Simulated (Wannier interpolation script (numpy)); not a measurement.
# Hall conductivity of ferromagnetic Ni

Nickel (Ni), cubic, space group Fm3̄m (No. 225); a = 3.524 Å. The ferromagnetic state has a spin moment of 0.67 μB an atom. Bands with spin–orbit coupling from PBE in Quantum ESPRESSO were turned into Wannier functions on 7 × 7 × 7 k-points and interpolated to 154 × 154 × 154 for the sum, with Fermi occupations at 300 K. Moments lie along a body diagonal of the cube. The conductivity is counted along the magnetisation, which points against the majority spins.

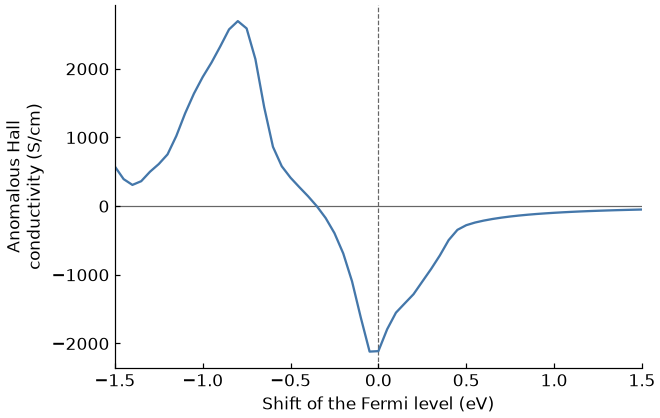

At the Fermi level the anomalous Hall conductivity is −2110 S/cm. Within 0.1 eV to either side it lies between −2120 and −1550 S/cm. The curve crosses zero at about −0.35 eV. The curve lies farthest from zero at −0.80 eV, with 2690 S/cm. The unnamed code, with its own potentials, gives −2080 S/cm for the same cell. Small kinks in the curve can come from the finite mesh. About −650 S/cm is measured for bulk nickel, as quoted by X. Wang and co-workers, arXiv:0708.0858 (2007), who compute −2203 S/cm with moments along a body diagonal. The value here has the measured sign and is 3.3 times the measured size. Part of the excess is put down to the functional, which splits nickel's spin bands too far. The horizontal axis shifts the Fermi level through fixed bands, a rough stand-in for doping or alloying. Impurity scattering (skew scattering, side jump) isn't included.

Wall times in the study that this comes from, which may hold more runs than are used here (PBE, spin-orbit, Ni, 1 atom, cutoff 1129.3 eV), on shared hosts:

| program | run | k-mesh | hardware | wall time |
| --- | --- | --- | --- | --- |
| Quantum ESPRESSO's pw.x | SCF | 10×10×10 | 4 MPI ranks of Arm Neoverse N1 | 55 s |
| Quantum ESPRESSO's pw.x | states at fixed density | 7×7×7 | 4 MPI ranks of Arm Neoverse N1 | 2.6 min |
| Wannier interpolation script | sums over meshes up to 154×154×154 | 7×7×7 | 4 threads of Arm Neoverse N1 | 3.6 min |

Each time is that of one step. Some steps read the files of earlier runs, which need not all be listed here.
